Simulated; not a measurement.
# BiSe (Fm-3m): following an unstable mode, part 2 of 3

Which phase does BiSe (Fm-3m) fall into along its unstable mode, and how much energy does it gain?

DFT PBEsol, scalar-relativistic, plane waves, PAW; PAW set soft_1.

So far, highest frequency on the path or at a solved wavevector (cm⁻¹): step 2 (phonons on a q mesh) 134. Also lowest frequency on the path (cm⁻¹): step 2 -43.6.

### 5. Energy along the mode, all amplitudes (two of the runs are shown above)

An imaginary frequency means negative curvature, so the energy should fall and then rise again as anharmonic terms take over.

Numbers from this step:

```yaml
depth_at_the_lowest_point_sampled: 0.883 meV/atom
largest_atomic_shift_at_that_point: 0.14 Å
```

The energy from the parent by largest atomic shift:

```
largest atomic shift (Å)  energy from the parent (meV/atom)
                   0.000                                  0
                   0.040                             -0.172
                   0.080                             -0.552
                   0.140                             -0.883
                   0.220                              0.914
                   0.320                               10.4
```

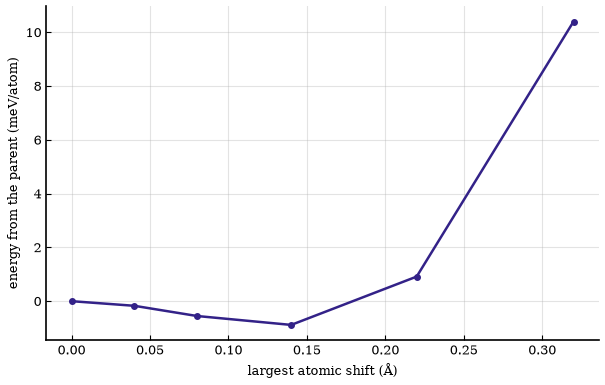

Energy from the parent, plotted against largest atomic shift.

Displacement at unit largest shift by atom:

```
atom  x (Å)  y (Å)  z (Å)  size
 Bi1   0.33   0.00   0.00  0.33
 Bi2  -0.33   0.00   0.00  0.33
 Bi3  -0.33   0.00   0.00  0.33
 Bi4   0.33   0.00   0.00  0.33
 Se5   1.00   0.00   0.00  1.00
 Se6  -1.00   0.00   0.00  1.00
 Se7  -1.00   0.00   0.00  1.00
 Se8   1.00   0.00   0.00  1.00
```

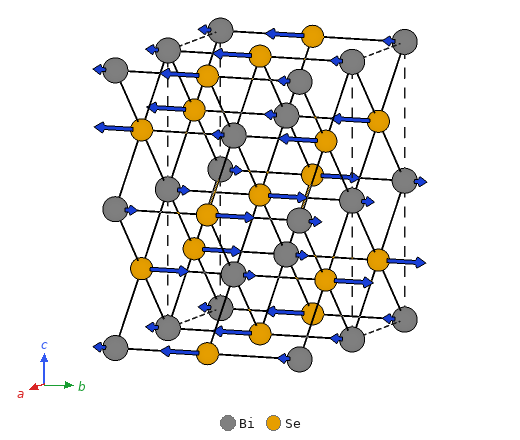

Displacement at unit largest shift as arrows, the longest 1 Å. 2×1×1 cells are drawn. Some periodic images of atoms are drawn too.

The lowest of the steps tried is at 0.14 Å, 0.883 meV/atom below the parent; the bottom of the well need not coincide with a step.

### 6. Relaxing from the distorted cell

Starting from the lowest point found, all atoms and the cell are let go, so that strain and other modes of the same symmetry can join in.

File input.yaml:

```yaml
crystal:
  lattice:
    - [0.0, 3.0302887857, 3.0302887857]
    - [-6.0605775713, 0.0, 0.0]
    - [0.0, -6.0605775713, 6.0605775713]
  atoms:
    - { symbol: Bi, position: [0.0, 0.9923280935, 1.0] }
    - { symbol: Bi, position: [0.0, 0.0076719065, 0.5] }
    - { symbol: Bi, position: [0.5, 0.5076719065, 0.25] }
    - { symbol: Bi, position: [0.5, 0.4923280935, 0.75] }
    - { symbol: Se, position: [0.0, 0.4768998914, 0.0] }
    - { symbol: Se, position: [0.0, 0.5231001086, 0.5] }
    - { symbol: Se, position: [0.5, 0.0231001086, 0.25] }
    - { symbol: Se, position: [0.5, -0.0231001086, 0.75] }
kpoints:
  mp_grid: { grid: [8, 6, 4] }
hamiltonian:
  xc: pbesol
  pseudopotentials: { kind: paw, paw: { folder: soft_1 }, xc_functional: pbe }
scf:
  occupations: { method: methfessel_paxton, width: 0.2 }
output:
  forces: true
  stress: true
  eigenvalues: true
relax:
  adjacent_minimum: "off"
  f_tol: 0.002
  max_steps: 120
  cell: { stress_tol: 0.03 }
```

Run with:

```console
> dft run input.yaml --threads 4 --pin off --max-ram 10240MiB --backend cpu --events-out ev --progress --plain --runs-dir out
```

Numbers of over 12 decimals in the logs are rounded to 6 here.

Output:

```text
[...]
Crystal: 8 atoms, lattice volume = 222.609 Å³
Basis set: ecut = 420 eV, 4367 PW (Γ), exchange–correlation on 60×90×120 points (8 copies of the dense FFT grid, shifted against one another)
Bands: 75, of which v1, the nominal top of the filled ones, is band 62 counted from 1 (61 counted from 0)
Symmetry: 8 space group operations
[...]
k-points: 60 of 192
[...]
SCF iter   1: F=—  HF=-70676.793041 eV  |F-HF|=—  |Δ(HF+E_count)|=         —  Δρ=2.45e-2  dr2=1.89e0  ethr=3.10e-3  ⟨swp⟩=8.1  Hψ=17857  notcnv=0
[...]
SCF iter   9: F=-70676.164722 eV  HF=-70676.164722 eV  |F-HF|=4.57e-9  |Δ(HF+E_count)|=   2.57e-8  S|Δr|=    0.00e0  Δρ=2.01e-6  dr2=2.39e-8  ethr=8.06e-11  ⟨swp⟩=10.0  Hψ=21380  notcnv=0
SCF 1 converged in 9 iterations: F = -70676.164722 eV  dr2 = 2.39e-8
[...]
relax step   1: F+E_penalty+E_count = -70676.16472209 eV  Δ(F+E_penalty+E_count) = +0.000e0 eV  max|allowed force component| = 7.346e-2 eV/Å  Δτ_max = 0.0000 Å  P = +0.144 GPa  Ω = 222.609 Å³  (9 SCF iters, dr2 threshold 1.00e-7 eV, accepted)
Crystal: 8 atoms, lattice volume = 223.250 Å³
Basis set: ecut = 420 eV, 4355 PW (Γ), exchange–correlation on 60×90×120 points (8 copies of the dense FFT grid, shifted against one another)
[...]
iter 1 solved again at ethr=3.07e-5 eV; its pass at ethr=3.10e-3 eV (dr2=3.81e-2 eV) is discarded
[...]
SCF iter   7: F=-70676.200043 eV  HF=-70676.200043 eV  |F-HF|=5.58e-8  |Δ(HF+E_count)|=   4.12e-7  S|Δr|=    0.00e0  Δρ=8.05e-6  dr2=2.17e-7  ethr=3.33e-10  ⟨swp⟩=3.1  Hψ=17826  notcnv=0
SCF 2 converged in 7 iterations: F = -70676.200043 eV  dr2 = 2.17e-7
[...]
relax step   2: F+E_penalty+E_count = -70676.20004320 eV  Δ(F+E_penalty+E_count) = -3.532e-2 eV  max|allowed force component| = 1.233e-1 eV/Å  Δτ_max = 0.0762 Å  P = -0.278 GPa  Ω = 223.250 Å³  energy of the carried Pulay correction = -4.980e-5 eV  (7 SCF iters, dr2 threshold 4.14e-7 eV, accepted)
Crystal: 8 atoms, lattice volume = 220.210 Å³
Basis set: ecut = 420 eV, 4327 PW (Γ), exchange–correlation on 60×90×120 points (8 copies of the dense FFT grid, shifted against one another)
[...]
SCF iter   7: F=-70676.333847 eV  HF=-70676.333847 eV  |F-HF|=4.39e-8  |Δ(HF+E_count)|=   2.81e-6  S|Δr|=    0.00e0  Δρ=1.54e-5  dr2=6.40e-7  ethr=6.45e-10  ⟨swp⟩=7.0  Hψ=20757  notcnv=0
SCF 3 converged in 7 iterations: F = -70676.333847 eV  dr2 = 6.40e-7
relax step   3: F+E_penalty+E_count = -70676.33384714 eV  Δ(F+E_penalty+E_count) = -1.338e-1 eV  max|allowed force component| = 1.515e-1 eV/Å  Δτ_max = 0.1374 Å  P = +0.027 GPa  Ω = 220.210 Å³  energy of the carried Pulay correction = +1.875e-4 eV  (7 SCF iters, dr2 threshold 8.00e-7 eV, accepted)
[... from here on, the SCF cycles and remarks between the steps are left out ...]
relax step   4: F+E_penalty+E_count = -70676.45610943 eV  Δ(F+E_penalty+E_count) = -1.223e-1 eV  max|allowed force component| = 1.616e-1 eV/Å  Δτ_max = 0.1942 Å  P = +0.444 GPa  Ω = 217.218 Å³  energy of the carried Pulay correction = +4.243e-4 eV  (8 SCF iters, dr2 threshold 8.00e-7 eV, accepted)
relax step   5: F+E_penalty+E_count = -70676.49809421 eV  Δ(F+E_penalty+E_count) = -4.198e-2 eV  max|allowed force component| = 8.426e-2 eV/Å  Δτ_max = 0.1464 Å  P = -0.097 GPa  Ω = 216.692 Å³  energy of the carried Pulay correction = +4.662e-4 eV  (8 SCF iters, dr2 threshold 8.00e-7 eV, accepted)
relax step   6: F+E_penalty+E_count = -70676.50900773 eV  Δ(F+E_penalty+E_count) = -1.091e-2 eV  max|allowed force component| = 4.996e-2 eV/Å  Δτ_max = 0.0804 Å  P = -0.268 GPa  Ω = 217.726 Å³  energy of the carried Pulay correction = +3.838e-4 eV  (7 SCF iters, dr2 threshold 6.38e-7 eV, accepted)
relax step   7: F+E_penalty+E_count = -70676.51555073 eV  Δ(F+E_penalty+E_count) = -6.543e-3 eV  max|allowed force component| = 4.927e-3 eV/Å  Δτ_max = 0.0325 Å  P = +0.399 GPa  Ω = 215.029 Å³  energy of the carried Pulay correction = +5.995e-4 eV  (6 SCF iters, dr2 threshold 7.14e-7 eV, accepted)
relax step   8: F+E_penalty+E_count = -70676.51576440 eV  Δ(F+E_penalty+E_count) = -2.137e-4 eV  max|allowed force component| = 1.768e-2 eV/Å  Δτ_max = 0.0043 Å  P = -0.188 GPa  Ω = 216.942 Å³  energy of the carried Pulay correction = +4.462e-4 eV  (6 SCF iters, dr2 threshold 4.78e-7 eV, accepted)
relax step   9: F+E_penalty+E_count = -70676.51730123 eV  Δ(F+E_penalty+E_count) = -1.537e-3 eV  max|allowed force component| = 3.812e-3 eV/Å  Δτ_max = 0.0027 Å  P = +0.006 GPa  Ω = 216.438 Å³  energy of the carried Pulay correction = +4.865e-4 eV  (5 SCF iters, dr2 threshold 3.93e-7 eV, accepted)
relax step  10: F+E_penalty+E_count = -70676.51731924 eV  Δ(F+E_penalty+E_count) = -1.801e-5 eV  max|allowed force component| = 1.708e-3 eV/Å  Δτ_max = 0.0013 Å  P = +0.006 GPa  Ω = 216.426 Å³  energy of the carried Pulay correction = +4.874e-4 eV  (6 SCF iters, dr2 threshold 9.08e-10 eV, accepted)
[...]
SCF iter   7: F=-70676.516872 eV  HF=-70676.516872 eV  |F-HF|=1.46e-11  |Δ(HF+E_count)|=  2.91e-11  S|Δr|=    0.00e0  Δρ=3.26e-8  dr2=2.52e-12  ethr=1.00e-12  ⟨swp⟩=5.0  Hψ=17368  notcnv=0
SCF 11 converged in 7 iterations: F = -70676.516872 eV  dr2 = 2.52e-12
relax step  11: F+E_penalty+E_count = -70676.51687237 eV  Δ(F+E_penalty+E_count) = +4.469e-4 eV  max|allowed force component| = 1.713e-3 eV/Å  Δτ_max = 0.0000 Å  P = +0.005 GPa  Ω = 216.426 Å³  stress off target by 6.22e-3 GPa  SCF on the basis re-selected at this cell (its energy is not comparable with the rows above)  (7 SCF iters)
basis re-selected at this cell: Δ(F+E_penalty+E_count) = +4.469e-4 eV, ΔP = -0.001 GPa vs the last step (what re-selecting the basis moved, of the pressure what is left beyond the Pulay correction that the steps carried, after the strain that the cell walked since its last selection, with what the two solves' SCF thresholds leave and, on support functions, any second-order correction that the steps lacked; it is no m [...]
SCF converged after 7 iterations
[...]
Free energy (F): -70676.516872 eV
[...]
Internal energy: -70676.529995 eV  (E = F + TS)
E sigma→0 (E₀):  -70676.520153 eV
Entropy (-TS):   0.013122 eV (1.640 meV/atom)
Fermi energy:    10.733211 eV
[...]
--- Forces (eV/Å), atoms counted from 1 ---
  atom   1  Bi     0.00171257    -0.00015810     0.00015810
  atom   2  Bi    -0.00171257    -0.00015810     0.00015810
  atom   3  Bi    -0.00171257     0.00015810    -0.00015810
  atom   4  Bi     0.00171257     0.00015810    -0.00015810
  atom   5  Se    -0.00168755    -0.00004482     0.00004482
  atom   6  Se     0.00168755    -0.00004482     0.00004482
  atom   7  Se     0.00168755     0.00004482    -0.00004482
  atom   8  Se    -0.00168755     0.00004482    -0.00004482
  max |Σ_I F_I| component: 3.47e-18 eV/Å
--- Stress (GPa, compression-positive) ---
        0.004046       0.000000       0.000000
        0.000000       0.005543       0.000680
        0.000000       0.000680       0.005543
  P = ⅓ Tr σ = 0.0050 GPa (0.050 kbar)
--- Band table (eV; the first three rows and the last of 60) ---
  k-point 0: bands = [... 58 lower, 8.5814, 8.7975, 10.3040, 10.3502, 11.0966, 11.8696, 12.0725, 13.3120, ... 9 higher]
  k-point 1: bands = [... 58 lower, 8.6752, 9.1763, 10.4953, 10.7255, 11.5469, 11.9095, 12.3589, 12.8226, ... 9 higher]
  k-point 2: bands = [... 58 lower, 8.8556, 8.8556, 11.5354, 11.5354, 11.7096, 11.7096, 11.9699, 11.9699, ... 9 higher]
  k-point 59: bands = [... 58 lower, 8.5730, 8.5730, 10.3409, 10.3409, 10.3409, 10.3409, 12.1323, 12.1323, ... 9 higher]
--- Relaxed structure (10 steps of the walk, 10 accepted, 1 SCFs on fresh bases) ---
  F+E_penalty+E_count = -70676.51687237 eV   max|allowed force component| = 1.713e-3 eV/Å   (the final SCF, on the basis selected at the relaxed cell)
  cell:  # Å, volume = 216.4263 Å³
    - [0, 2.915254, 2.915254]
    - [-6.070877, 0, 0]
    - [0, -6.114377, 6.114377]
  atoms:
    - { symbol: Bi, position: [0.0, 0.936767, 1.021693] }
    - { symbol: Bi, position: [0.0, 0.063233, 0.521693] }
    - { symbol: Bi, position: [0.500000, 0.563233, 0.228307] }
    - { symbol: Bi, position: [0.500000, 0.436767, 0.728307] }
    - { symbol: Se, position: [-3.469446951953614e-18, 0.423174, -0.028680] }
    - { symbol: Se, position: [0.0, 0.576826, 0.471320] }
    - { symbol: Se, position: [0.500000, 0.076826, 0.278680] }
    - { symbol: Se, position: [0.500000, -0.076826, 0.778680] }
```

Run time: 2.5 min. Hardware: 4 threads of Arm Neoverse V2, shared host; peak memory 1.1 GiB.

The steps of the relaxation:

```
step  energy less that of the first step (eV)  largest force component (eV/Å)  pressure (GPa)  volume (Å³)
   1                                   0.0000                          0.0735            0.14       222.61
   2                                  -0.0353                          0.1233           -0.28       223.25
   3                                  -0.1691                          0.1515            0.03       220.21
   4                                  -0.2914                          0.1616            0.44       217.22
   5                                  -0.3334                          0.0843           -0.10       216.69
   6                                  -0.3443                          0.0500           -0.27       217.73
   7                                  -0.3508                          0.0049            0.40       215.03
   8                                  -0.3510                          0.0177           -0.19       216.94
   9                                  -0.3526                          0.0038            0.01       216.44
  10                                  -0.3526                          0.0017            0.01       216.43
 11*                                  -0.3521                          0.0017            0.01       216.43
```

Relaxation steps marked * repeat the geometry before them on a plane-wave basis chosen anew for their cell, so energy and pressure can jump there.

The run keeps the 8 symmetry operations that it works with, so distortions that break them were not tested.

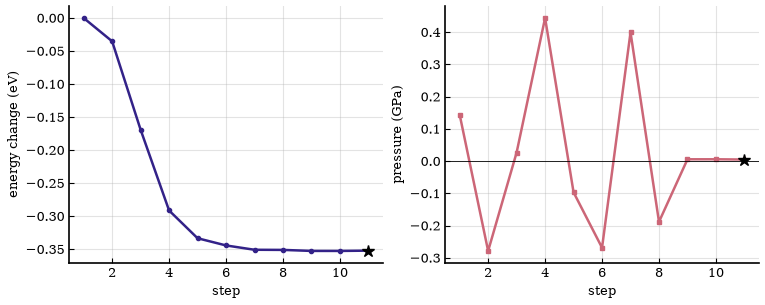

Energy and pressure along the relaxation. Stars mark steps on a basis chosen anew.

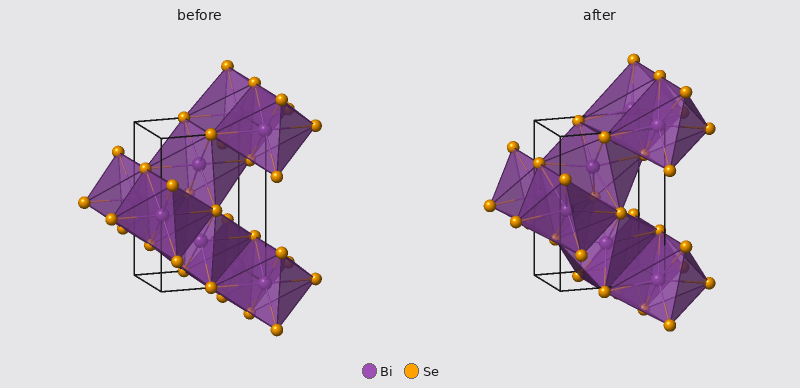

The structure before and after the relaxation, drawn at the same scale.

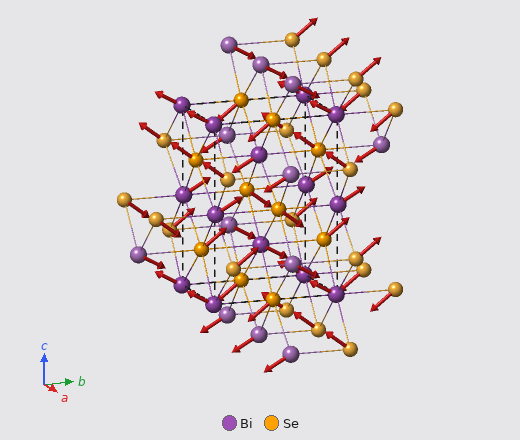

Displacements in the relaxation, exaggerated, measured against the changing cell; the longest in the cell stands for 0.41 Å. Some periodic images of atoms are drawn too.

```
     cell as run  before  after  change
           a (Å)   4.285  4.123  -3.8 %
           b (Å)   6.061  6.071  +0.2 %
           c (Å)   8.571  8.647  +0.9 %
volume (Å³/atom)   27.83  27.05  -2.8 %
```

The atoms that moved most (Å, as changes of fractional coordinates times the final cell):

```
atom      dx      dy      dz  length
 Se6  -0.326   0.175  -0.175   0.410
 Se8   0.326  -0.175   0.175   0.410
 Se7  -0.326  -0.175   0.175   0.410
 Se5   0.326   0.175  -0.175   0.410
 Bi3  -0.337   0.133  -0.133   0.386
 Bi4   0.337   0.133  -0.133   0.386
 Bi1   0.337  -0.133   0.133   0.386
 Bi2  -0.337  -0.133   0.133   0.386
```

Final coordinates:

```cif
data_structure
_symmetry_space_group_name_H-M 'P 1'
_symmetry_Int_Tables_number 1
_cell_length_a 4.1228
_cell_length_b 6.0709
_cell_length_c 8.6470
_cell_angle_alpha 90.000
_cell_angle_beta 90.000
_cell_angle_gamma 90.000
_cell_volume 216.43
loop_
_atom_site_label
_atom_site_type_symbol
_atom_site_fract_x
_atom_site_fract_y
_atom_site_fract_z
_atom_site_occupancy
Bi1 Bi 0.00000 0.93677 0.02169 1
Bi2 Bi 0.00000 0.06323 0.52169 1
Bi3 Bi 0.50000 0.56323 0.22831 1
Bi4 Bi 0.50000 0.43677 0.72831 1
Se5 Se 0.00000 0.42317 0.97132 1
Se6 Se 0.00000 0.57683 0.47132 1
Se7 Se 0.50000 0.07683 0.27868 1
Se8 Se 0.50000 0.92317 0.77868 1
```

This step gave:

| Property | Result |
| --- | --- |
| pressure | 0.005044 GPa |
| volume per atom | 27.05 Å³ |

The distorted start has space group Pnma; the relaxation ends in Pnma.

### 7. The new phase in its own primitive cell

The relaxed structure is symmetrised, reduced to its primitive cell and relaxed tightly, as its phonons need.

input.yaml, the sections that differ from step 6:

```yaml
crystal:
  lattice:
    - [8.6470354456, 0.0, 0.0]
    - [0.0, 4.1227914974, 0.0]
    - [0.0, 0.0, 6.0708773919]
  atoms:
    - { symbol: Bi, position: [0.8966931575, 0.75, 0.6867674103] }
    - { symbol: Bi, position: [0.3966931575, 0.75, 0.8132325897] }
    - { symbol: Bi, position: [0.1033068425, 0.25, 0.3132325897] }
    - { symbol: Bi, position: [0.6033068425, 0.25, 0.1867674103] }
    - { symbol: Se, position: [0.8463195381, 0.75, 0.1731741426] }
    - { symbol: Se, position: [0.3463195381, 0.75, 0.3268258574] }
    - { symbol: Se, position: [0.1536804619, 0.25, 0.8268258574] }
    - { symbol: Se, position: [0.6536804619, 0.25, 0.6731741426] }
kpoints:
  mp_grid: { grid: [4, 10, 6] }
relax:
  adjacent_minimum: "off"
  f_tol: 0.001
  max_steps: 60
  cell: { stress_tol: 0.01 }
# hamiltonian, scf, output: as in step 6
```

Output:

```text
[...]
Crystal: 8 atoms, lattice volume = 216.426 Å³
Basis set: ecut = 420 eV, 4205 PW (Γ), exchange–correlation on 120×60×90 points (8 copies of the dense FFT grid, shifted against one another)
Bands: 75, of which v1, the nominal top of the filled ones, is band 62 counted from 1 (61 counted from 0)
Symmetry: 8 space group operations
[...]
k-points: 72 of 240
[...]
atoms:
    - { symbol: Bi, position: [0.895966, 0.750000, 0.688954] }
    - { symbol: Bi, position: [0.395966, 0.750000, 0.811046] }
    - { symbol: Bi, position: [0.104034, 0.25, 0.311046] }
    - { symbol: Bi, position: [0.604034, 0.25, 0.188954] }
    - { symbol: Se, position: [0.846687, 0.750000, 0.175580] }
    - { symbol: Se, position: [0.346687, 0.750000, 0.324420] }
    - { symbol: Se, position: [0.153313, 0.25, 0.824420] }
    - { symbol: Se, position: [0.653313, 0.25, 0.675580] }
[key lines of the parts left out:]
SCF converged after 8 iterations
Free energy (F): -70676.475498 eV
Fermi energy:    10.746062 eV
P = ⅓ Tr σ = -0.0002 GPa (-0.002 kbar)
```

The job ended after 3.1 min (4 threads; peak memory 1.2 GiB; 12 min of CPU time).

The steps of the relaxation:

```
step  energy less that of the first step (eV)  largest force component (eV/Å)  pressure (GPa)  volume (Å³)
   1                                   0.0000                          0.0161            0.04       216.43
   2                                  -0.0026                          0.0128           -0.04       216.77
   3                                  -0.0039                          0.0025            0.06       216.50
   4                                  -0.0049                          0.0087           -0.06       216.88
   5                                  -0.0059                          0.0247            0.00       216.41
   6                                  -0.0061                          0.0248           -0.07       216.25
   7                                  -0.0068                          0.0049            0.02       216.19
   8                                  -0.0069                          0.0009            0.00       216.24
   9                                  -0.0069                          0.0018            0.01       216.20
  10                                  -0.0069                          0.0001            0.00       216.23
 11*                                  -0.0069                          0.0001            0.00       216.23
```

Relaxation steps marked * repeat the geometry before them on a plane-wave basis chosen anew for their cell, so energy and pressure can jump there. Relaxation step 9 was tried and not accepted.

Forces are held to the 8 operations that the run works with; a distortion that breaks them can't arise in this run.

```
conventional cell, symmetrised  before  after  change
                         a (Å)   8.647  8.879  +2.7 %
                         b (Å)   4.123  4.017  -2.6 %
                         c (Å)   6.071  6.062  -0.1 %
              volume (Å³/atom)   27.05  27.03  -0.1 %
```

The atoms that moved most (Å, as changes of fractional coordinates times the final cell):

```
atom      dx     dy      dz  length
 Se8  -0.003  0.000   0.015   0.015
 Se7  -0.003  0.000  -0.015   0.015
 Se5   0.003  0.000   0.015   0.015
 Se6   0.003  0.000  -0.015   0.015
 Bi2  -0.006  0.000  -0.013   0.015
 Bi1  -0.006  0.000   0.013   0.015
 Bi3   0.006  0.000  -0.013   0.015
 Bi4   0.006  0.000   0.013   0.015
```

Numbers from this step:

| Item | Value |
| --- | --- |
| pressure | -1.63e-4 GPa |
| volume per atom | 27.03 Å³ |

The largest force component left is 0.054 meV/Å and the pressure is 0.000 GPa, within the tolerances set. The cell now holds 27.03 Å³/atom.

[end of part 2 of 3]

[Logs are printed without paths, hosts, clocks, repeated set-up lines and the standing remarks that a program may print on its own settings, such as how far it seeks lower states.]

[Hosts, paths, dates, database ids (printed as entryN), source tags and the programs' standing remarks are cut or masked in the printed files.]
